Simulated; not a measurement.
# GaP (F-43m): G0W0 under other settings

Aim: change settings of a G0W0 run on GaP (F-43m) and see what moves.

Method: G0W0 on PBE, plane waves, PAW; PAW set soft_1.

### Step 1. Starting point

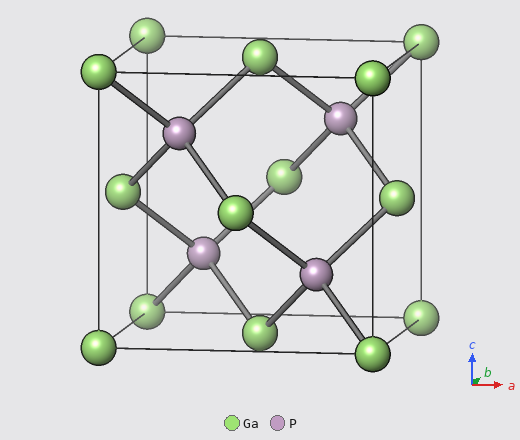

The starting structure, seen slightly off an axis (gallium green, phosphorus pink). This picture shows the conventional cell, with its axes. Bonds to atoms that aren't drawn are left out. Some periodic images of atoms are drawn too.

The cell and positions come from the Crystallography Open Database and are kept as given unless a step says otherwise.

### Step 2. The base run: 6×6×6 mesh, 91 empty bands, screening to 100 eV, PAW set soft_1 files

G0W0 replaces the xc potential by the self-energy, built once from these orbitals. Only a window of levels is corrected, while the sums run over the empty bands that the input names. This step takes PAW set soft_1 files.

input.yaml reads:

```yaml
crystal:
  lattice:
    - [0.0, 2.72525, 2.72525]
    - [2.72525, 0.0, 2.72525]
    - [2.72525, 2.72525, 0.0]
  atoms:
    - { symbol: Ga, position: [0.0, 0.0, 0.0] }
    - { symbol: P, position: [0.25, 0.25, 0.25] }
kpoints:
  mp_grid: { grid: [6, 6, 6] }
hamiltonian:
  xc: pbe
  pseudopotentials: { kind: paw, paw: { folder: soft_1 } }
scf:
  occupations: { method: fixed }
gw:
  n_empty_bands: 91
  ecut_chi: 100
  qp_bands: [v2, c2]
  qp_kpoints: band_edges
  screening: { model: contour_deformation }
```

Started as:

```sh
dft run input.yaml --threads 3 --pin off --max-ram 92160MiB --backend cuda --events-out ev --progress --plain --runs-dir out --devices 1 --max-vram 13GiB
```

Numbers of over 12 decimals in the logs are rounded to 6 here.

What it wrote:

```text
GPUs: using 1 of 1 available (devices: 1).
Engine: dft, x86_64-unknown-linux-gnu
Pseudopotentials: kind: paw
Pseudopotential: Ga, paw, valence charge 13, recommended cutoff 420 eV (normal), soft_1/Ga.paw
Pseudopotential: P, paw, valence charge 5, recommended cutoff 420 eV (normal), soft_1/P.paw
Functional definition: PBE
  parameter kappa = 0.804
  parameter beta = 0.066725
  exchange = pbe_x(kappa = kappa, mu = beta*pi^2/3)
  correlation = pbe_c(beta = beta)
device memory: the entry about to start is reckoned to put 0.4 GiB on a device that reports 39.3 GiB free (of which the cap on the GPU budget leaves the run 13.0 GiB)
GPU FFT provider: cuFFT
GPU libraries: cuBLAS 13.8.2, cuFFT 12.4.0, cuSOLVER 12.3.4
Crystal: 2 atoms, lattice volume = 40.481 Å³
Basis set: ecut = 420 eV, 749 PW (Γ)
Bands: 13, of which v1, the nominal top of the filled ones, is band 9 counted from 1 (8 counted from 0)
Symmetry: 24 space group operations
Space group: F-43m (ITA 216), of the structure as read, at distance tolerance 3.4e-5 Å
k-points: 16 of 216 (time reversal used)
Non-local potential: Ga, projectors of the file, l = 0: 2, l = 1: 2, l = 2: 3, l = 3: 1
Non-local potential: P, projectors of the file, l = 0: 2, l = 1: 2, l = 2: 1
PAW form: soft (Blöchl's): semilocal exchange-correlation on the pseudo side does not see the compensation charge
PAW one-centre angular grid: Ga, 590 points (default); XC on 64 Gauss nodes
PAW one-centre angular grid: P, 110 points (default); XC on 64 Gauss nodes
Initial density: superposition of atomic densities (chi_scale 0.1, normalization cell, long waves kept (reshape's long-wave potential 0.00 eV rms))
Initial wavefunctions: pseudopotential atomic-orbital guess
GPU buffer pool allocated for 19683 grid points (all kernels)
GPU transforms: local potential and band sums: pruned to the plane-wave sphere, on 25×25×25
Functional: x = pbe(κ = 0.804, μ = 0.219515), c = pbe(β = 0.066725)
SCF iter   1: F=—  HF=-4539.690141 eV  |F-HF|=—  |Δ(HF+E_count)|=         —  Δρ=4.67e-2  dr2=7.13e-1  ethr=3.10e-3  ⟨swp⟩=5.0  Hψ=1128  notcnv=0  defer=26
preconditioner: auto → none  [insulator: Δε(μ)=1.933 eV  Ē_g=15.338 eV  n_scr=14 (ndim 8)  ℏωp=24.8 eV  f_vac=0.000  ε∞_Penn≈3.6]
SCF iter   2: F=—  HF=-4539.545829 eV  |F-HF|=—  |Δ(HF+E_count)|=   1.44e-1  Δρ=2.18e-2  dr2=1.03e-1  ethr=3.10e-3  ⟨swp⟩=2.2  Hψ=406  notcnv=0  defer=25
SCF iter   3: F=—  HF=-4539.542602 eV  |F-HF|=—  |Δ(HF+E_count)|=   3.23e-3  Δρ=5.62e-3  dr2=1.19e-2  ethr=5.75e-4  ⟨swp⟩=3.0  Hψ=388  notcnv=0  defer=27
SCF iter   4: F=—  HF=-4539.539609 eV  |F-HF|=—  |Δ(HF+E_count)|=   2.99e-3  Δρ=2.24e-3  dr2=8.23e-4  ethr=6.62e-5  ⟨swp⟩=2.5  Hψ=403  notcnv=0  defer=26
[...]
E_nonlocal   = -60.041374
  E_hartree    = 1014.885530
  E_xc         = -136.380180
  E_vxc        = -117.215112  (∫ρ·V_xc dr)
  E_paw        = -2550.333779  (= ΣΔE_a)
  E_vpaw       = -415.887879  (= ΣTr[D̂ρ^β])
  E_aug_tail   = -0.000212  (compensation charges beyond the density's cutoff)
  E_ewald      = -1312.644944
  E_smearing   = -0.000000  (= −TS)
  E_closure    = 0.000000  (closes the sum)
  Σ components = -4539.539208   (vs F -4539.539208, Δ=0.00e0)
--- Band table (eV; the first three rows and the last of 16) ---
  k-point 0: bands = [... 5 lower, -5.4139, 7.0788, 7.0788, 7.0788, 8.9069, 10.9607, 10.9607, 10.9607]
  k-point 1: bands = [... 5 lower, -5.0574, 4.6919, 6.7076, 6.7076, 9.4924, 11.5091, 11.5091, 12.1044]
  k-point 2: bands = [... 5 lower, -4.1096, 1.8715, 6.1714, 6.1714, 8.9772, 11.8859, 11.8859, 14.6761]
  k-point 15: bands = [... 5 lower, -2.3773, 0.4726, 3.7027, 3.8151, 10.5542, 10.7246, 14.6266, 14.6495]
--- G₀W₀: contour deformation, 6 samples at zero and on the imaginary axis and 2 off it, 216 q-points, 91 empty bands' worth ---
  eigenvalues of the whole cell's RPA ε∞ on this k-mesh (on a slab, of 1 + 4πα/V) = 12.1556, 12.1556, 12.1556; static W/v taken at q = 0 is 0.082266
  bands read: the sum over 100 bands ends inside a degenerate multiplet in 4 slots, whose members it reads at an even weight; the widest, k=0: bands 99 to 101 (counted from 1) at 2/3 each
  gw.qp_kpoints: band_edges: 9 of 16 stored k-points solved, in 1 pass; an edge of the gap read off the rows below is read off those points alone
    valence top: of the k-points left out ik 8 came nearest to being solved in a further pass, in band 9 (counted from 1, as in the quasiparticle table): it holds the edge there only if its correction is more favourable than any solved in that band by at least 0.513 eV; those differ by 0.123 eV
    conduction bottom: of the k-points left out ik 11 came nearest to being solved in a further pass, in band 10 (counted from 1, as in the quasiparticle table): it holds the edge there only if its correction is more favourable than any solved in that band by at least 0.856 eV; those differ by 0.438 eV
    ik  band        ε_KS         Σx   Σc(E_QP)       V_xc       Z   E_QP_lin       E_QP  E_QP is
     0     8      7.0788   -17.1492     1.2994   -15.4018  0.7659     6.6287     6.6308  root
     0     9      7.0788   -17.1492     1.2994   -15.4018  0.7659     6.6287     6.6308  root
     0    10      8.9069   -10.7786    -4.0361   -15.2416  0.7784     9.3357     9.3337  root
     0    11     10.9607    -7.4683    -4.2813   -12.0284  0.7732    11.2406    11.2395  root
     1     8      6.7076   -16.8314     1.3878   -14.9800  0.7645     6.2416     6.2440  root
     1     9      6.7076   -16.8314     1.3878   -14.9800  0.7645     6.2416     6.2440  root
     1    10      9.4924    -9.4843    -4.0573   -13.9014  0.7773     9.8537     9.8521  root
     1    11     11.5091    -7.5971    -4.4551   -12.3422  0.7660    11.8006    11.7993  root
[...]
12     8      4.3940   -16.0083     2.2687   -13.1681  0.7422     3.8162     3.8226  root
    12     9      4.3940   -16.0083     2.2687   -13.1681  0.7422     3.8162     3.8226  root
    12    10      8.7295    -6.9039    -3.6981   -10.5911  0.7928     8.7185     8.7185  root
    12    11      8.9004    -7.9337    -3.7983   -11.8975  0.7852     9.0662     9.0659  root
[key lines of the parts left out:]
SCF converged after 7 iterations
Free energy (F): -4539.539208 eV
Fermi energy:    7.078763 eV
```

Run time: 14 s. Hardware: 1 × NVIDIA H100 80GB HBM3 (shared by 6 runs) with 3 threads of AMD EPYC 7R13 (Zen 3), shared host; peak memory 1 GiB; 16 s of CPU time.

This step gave:

```yaml
bands_summed: 100
rpa_eps_infinity_on_this_mesh_eigenvalues: 12.16, 12.16, 12.16
plane_waves_in_the_screening_matrix: 89
q_points_in_the_mesh: 216
g0w0_gap_on_the_mesh: 2.088 eV
k_of_the_valence_top: 0, 0, 0
k_of_the_conduction_bottom: 0, -0.5, -0.5
starting_gap_on_the_mesh: 1.651 eV
z_at_the_valence_top: 0.7659
z_at_the_conduction_bottom: 0.7928
least_direct_g0w0_gap_on_the_computed_points: 2.703 eV
```

The gap on the mesh goes from 1.65 eV to 2.09 eV, a correction of +0.44 eV. Between the two edge states, bare exchange in place of the xc potential would open the gap by 5.43 eV, and correlation takes back 5.00 eV.

### Step 3. Variant: potentials

Other atomic data (norm-conserving) test the pseudisation: the cutoff goes from 420 to 1088.46 eV, with the same valence electrons.

This step: G0W0 on PBE, plane waves, norm-conserving pseudopotentials.

Edit input.yaml of step 2 so:

```diff
@@ -12,3 +12,3 @@
   xc: pbe
-  pseudopotentials: { kind: paw, paw: { folder: soft_1 } }
+  pseudopotentials: { kind: nc }
 scf:
```

What it wrote:

```text
GPUs: using 1 of 1 available (devices: 1).
[...]
GPU FFT provider: cuFFT
GPU libraries: cuBLAS 13.8.2, cuFFT 12.4.0, cuSOLVER 12.3.4
Crystal: 2 atoms, lattice volume = 40.481 Å³
Basis set: ecut = 1088.45545 eV, 3287 PW (Γ)
Bands: 13, of which v1, the nominal top of the filled ones, is band 9 counted from 1 (8 counted from 0)
[... 1 set-up line as in the run before ...]
[...]
k-points: 16 of 216 (time reversal used)
[...]
GPU buffer pool allocated for 91125 grid points (all kernels)
[...]
SCF iter   1: F=—  HF=-2270.341466 eV  |F-HF|=—  |Δ(HF+E_count)|=         —  Δρ=3.85e-2  dr2=6.60e-1  ethr=3.10e-3  ⟨swp⟩=5.1  Hψ=1118  notcnv=0  defer=26
[...]
SCF iter   8: F=-2270.197770 eV  HF=-2270.197770 eV  |F-HF|=1.67e-9  |Δ(HF+E_count)|=   7.77e-8  Δρ=3.30e-6  dr2=2.92e-9  ethr=5.56e-10  ⟨swp⟩=6.9  Hψ=1165  notcnv=0
SCF 1 converged in 8 iterations: F = -2270.197770 eV  dr2 = 2.92e-9
[...]
0     8      7.6190   -17.1435     1.3030   -15.3977  0.7658     7.1742     7.1762  root
     0     9      7.6190   -17.1435     1.3030   -15.3977  0.7658     7.1742     7.1762  root
     0    10      9.4338   -10.8336    -4.0234   -15.3007  0.7784     9.8796     9.8774  root
     0    11     11.5056    -7.4673    -4.2891   -12.0336  0.7730    11.7839    11.7828  root
     1     8      7.2485   -16.8221     1.3907   -14.9733  0.7644     6.7881     6.7904  root
     1     9      7.2485   -16.8221     1.3907   -14.9733  0.7644     6.7881     6.7904  root
     1    10     10.0268    -9.5169    -4.0514   -13.9404  0.7772    10.4006    10.3989  root
     1    11     12.0534    -7.5998    -4.4622   -12.3504  0.7658    12.3432    12.3419  root
[...]
12     8      4.9363   -15.9786     2.2695   -13.1463  0.7421     4.3674     4.3736  root
    12     9      4.9363   -15.9786     2.2695   -13.1463  0.7421     4.3674     4.3736  root
    12    10      9.2720    -6.9012    -3.7005   -10.5881  0.7927     9.2584     9.2584  root
    12    11      9.4419    -7.9336    -3.7985   -11.9070  0.7851     9.6171     9.6168  root
[key lines of the parts left out:]
SCF converged after 8 iterations
Free energy (F): -2270.197770 eV
Fermi energy:    7.619005 eV
```

Wall time 17 s (1 × NVIDIA H100 80GB HBM3 (shared by 6 runs) with 3 threads); peak memory 1.1 GiB.

The G0W0 gap on the mesh is 2.082 eV.

Against the base:

| setting | base | variant |
| --- | --- | --- |
| files | PAW set soft_1 | norm-conserving |

| quantity | variant | base |
| --- | --- | --- |
| starting gap on the mesh | 1.653 | 1.651 |
| G0W0 gap on the mesh | 2.082 | 2.088 |
| least direct G0W0 gap on the computed points | 2.701 | 2.703 |
| Z at the valence top | 0.766 | 0.766 |
| Z at the conduction bottom | 0.793 | 0.793 |

### Step 4. Variant: potentials

This step: G0W0 on PBE, plane waves, PAW.

Edit input.yaml of step 3 so:

```diff
@@ -12,3 +12,3 @@
   xc: pbe
-  pseudopotentials: { kind: nc }
+  pseudopotentials: { kind: paw, source: dft }
 scf:
```

What it wrote:

```text
GPUs: using 1 of 1 available (devices: 1).
[...]
GPU FFT provider: cuFFT
GPU libraries: cuBLAS 13.8.2, cuFFT 12.4.0, cuSOLVER 12.3.4
Crystal: 2 atoms, lattice volume = 40.481 Å³
Basis set: ecut = 1020 eV, 2975 PW (Γ)
Bands: 17, of which v1, the nominal top of the filled ones, is band 13 counted from 1 (12 counted from 0)
[... 1 set-up line as in the run before ...]
[...]
k-points: 16 of 216 (time reversal used)
[...]
GPU buffer pool allocated for 91125 grid points (all kernels)
[...]
SCF iter   1: F=—  HF=-9170.661844 eV  |F-HF|=—  |Δ(HF+E_count)|=         —  Δρ=3.86e-2  dr2=6.43e-1  ethr=3.10e-3  ⟨swp⟩=5.2  Hψ=1300  notcnv=0  defer=17
[...]
SCF iter   7: F=-9170.519982 eV  HF=-9170.519982 eV  |F-HF|=9.69e-9  |Δ(HF+E_count)|=   1.06e-6  Δρ=1.02e-5  dr2=2.29e-8  ethr=3.85e-10  ⟨swp⟩=8.7  Hψ=1706  notcnv=0
SCF 1 converged in 7 iterations: F = -9170.519982 eV  dr2 = 2.29e-8
[...]
0    12      7.8742   -17.1485     1.3143   -15.4009  0.7662     7.4390     7.4409  root
     0    13      7.8742   -17.1485     1.3143   -15.4009  0.7662     7.4390     7.4409  root
     0    14      9.7045   -10.8146    -4.0275   -15.2637  0.7785    10.1280    10.1261  root
     0    15     11.7576    -7.4574    -4.2830   -12.0209  0.7732    12.0393    12.0381  root
     1    12      7.5033   -16.8302     1.4010   -14.9791  0.7647     7.0509     7.0531  root
     1    13      7.5033   -16.8302     1.4010   -14.9791  0.7647     7.0509     7.0531  root
     1    14     10.2901    -9.4973    -4.0519   -13.9091  0.7774    10.6515    10.6499  root
     1    15     12.3060    -7.5873    -4.4558   -12.3346  0.7655    12.5990    12.5976  root
[...]
12    12      5.1900   -16.0062     2.2762   -13.1678  0.7422     4.6216     4.6278  root
    12    13      5.1900   -16.0062     2.2762   -13.1678  0.7422     4.6216     4.6278  root
    12    14      9.5260    -6.9059    -3.6951   -10.5923  0.7929     9.5173     9.5173  root
    12    15      9.6969    -7.9256    -3.7951   -11.8940  0.7853     9.8705     9.8702  root
[key lines of the parts left out:]
SCF converged after 7 iterations
Free energy (F): -9170.519982 eV
Fermi energy:    7.874222 eV
```

Elapsed: 18 s, on 1 × NVIDIA H100 80GB HBM3 (shared by 6 runs) with 3 threads; peak memory 1.1 GiB; 21 s of CPU time.

The G0W0 gap on the mesh is 2.076 eV.

Against the base:

| setting | base | variant |
| --- | --- | --- |
| files | PAW set soft_1 | hard PAW |

| quantity | variant | base |
| --- | --- | --- |
| starting gap on the mesh | 1.652 | 1.651 |
| G0W0 gap on the mesh | 2.076 | 2.088 |
| least direct G0W0 gap on the computed points | 2.685 | 2.703 |
| Z at the valence top | 0.766 | 0.766 |
| Z at the conduction bottom | 0.793 | 0.793 |

### Step 5. Variant: frequency model

A plasmon pole stands in for the full frequency dependence of the screening; this run shows what that costs in accuracy.

This step: G0W0 on PBE, plane waves, PAW; PAW set soft_1.

input.yaml, the sections that differ from step 4:

```yaml
hamiltonian:
  xc: pbe
  pseudopotentials: { kind: paw, paw: { folder: soft_1 } }
gw:
  n_empty_bands: 91
  ecut_chi: 100
  qp_bands: [v2, c2]
  qp_kpoints: band_edges
  screening: { model: godby_needs }
# crystal, kpoints, scf: as in step 4
```

What it wrote:

```text
GPUs: using 1 of 1 available (devices: 1).
[...]
GPU FFT provider: cuFFT
GPU libraries: cuBLAS 13.8.2, cuFFT 12.4.0, cuSOLVER 12.3.4
Crystal: 2 atoms, lattice volume = 40.481 Å³
Basis set: ecut = 420 eV, 749 PW (Γ)
Bands: 13, of which v1, the nominal top of the filled ones, is band 9 counted from 1 (8 counted from 0)
[... 1 set-up line as in the run before ...]
[...]
k-points: 16 of 216 (time reversal used)
[...]
GPU buffer pool allocated for 19683 grid points (all kernels)
[...]
SCF iter   1: F=—  HF=-4539.690141 eV  |F-HF|=—  |Δ(HF+E_count)|=         —  Δρ=4.67e-2  dr2=7.13e-1  ethr=3.10e-3  ⟨swp⟩=5.0  Hψ=1128  notcnv=0  defer=26
[...]
SCF iter   7: F=-4539.539208 eV  HF=-4539.539208 eV  |F-HF|=1.69e-8  |Δ(HF+E_count)|=   1.19e-7  Δρ=5.34e-6  dr2=9.94e-9  ethr=5.56e-10  ⟨swp⟩=6.0  Hψ=1136  notcnv=0
SCF 1 converged in 7 iterations: F = -4539.539208 eV  dr2 = 9.94e-9
[...]
0     8      7.0788   -17.1492     1.3034   -15.4018  0.7788     6.6337     6.6348  root
     0     9      7.0788   -17.1492     1.3034   -15.4018  0.7788     6.6337     6.6348  root
     0    10      8.9069   -10.7786    -4.0196   -15.2416  0.7891     9.3515     9.3502  root
     0    11     10.9607    -7.4683    -4.2704   -12.0284  0.7911    11.2510    11.2504  root
     1     8      6.7076   -16.8314     1.3888   -14.9800  0.7784     6.2438     6.2450  root
     1     9      6.7076   -16.8314     1.3888   -14.9800  0.7784     6.2438     6.2450  root
     1    10      9.4924    -9.4843    -4.0444   -13.9014  0.7901     9.8659     9.8650  root
     1    11     11.5091    -7.5971    -4.4351   -12.3422  0.7875    11.8200    11.8192  root
[...]
12     8      4.3940   -16.0083     2.2305   -13.1681  0.7686     3.7814     3.7843  root
    12     9      4.3940   -16.0083     2.2305   -13.1681  0.7686     3.7814     3.7843  root
    12    10      8.7295    -6.9039    -3.7235   -10.5911  0.8044     8.6931     8.6931  root
    12    11      8.9004    -7.9337    -3.8005   -11.8975  0.7975     9.0639     9.0637  root
[key lines of the parts left out:]
SCF converged after 7 iterations
Free energy (F): -4539.539208 eV
Fermi energy:    7.078763 eV
```

Wall time 21 s (1 × NVIDIA H100 80GB HBM3 (shared by 6 runs) with 3 threads); peak memory 1.1 GiB; 26 s of CPU time.

The G0W0 gap on the mesh is 2.058 eV.

Against the base:

| setting | base | variant |
| --- | --- | --- |
| frequency model | contour deformation | plasmon pole |

| quantity | variant | base |
| --- | --- | --- |
| starting gap on the mesh | 1.651 | 1.651 |
| G0W0 gap on the mesh | 2.058 | 2.088 |
| least direct G0W0 gap on the computed points | 2.715 | 2.703 |
| Z at the valence top | 0.779 | 0.766 |
| Z at the conduction bottom | 0.804 | 0.793 |

### Step 6. Outcome

```json
{"base": "2.09 eV, 14 s", "potentials": "2.08 eV, 18 s", "frequency model": "2.06 eV, 21 s"}
```

Potentials: the gap moves by −0.01 eV (the plane-wave cutoff goes from 420 to 1088.46 eV). Potentials: the gap moves by −0.01 eV (the plane-wave cutoff goes from 420 to 1020 eV). Frequency model: the gap moves by −0.03 eV. All runs here use a coarse mesh and modest cutoffs; they test settings and are not final values. The many-body steps are scalar-relativistic: spin-orbit coupling is not in them.

[Paths, hosts, dates, memory and timing lines, banners, echoed tables and standing remarks are left out of the program output.]

[Logs are printed without paths, hosts, clocks, repeated set-up lines and the standing remarks that a program may print on its own settings, such as how far it seeks lower states.]

[Runs of the session that timed out or met a known fault of the program may be left out.]

[Cells called generated may have been cut or substituted from an entry of the Crystallography Open Database or the Materials Project.]

[Hosts, paths, dates, database ids (printed as entryN), source tags and the programs' standing remarks are cut or masked in the printed files.]
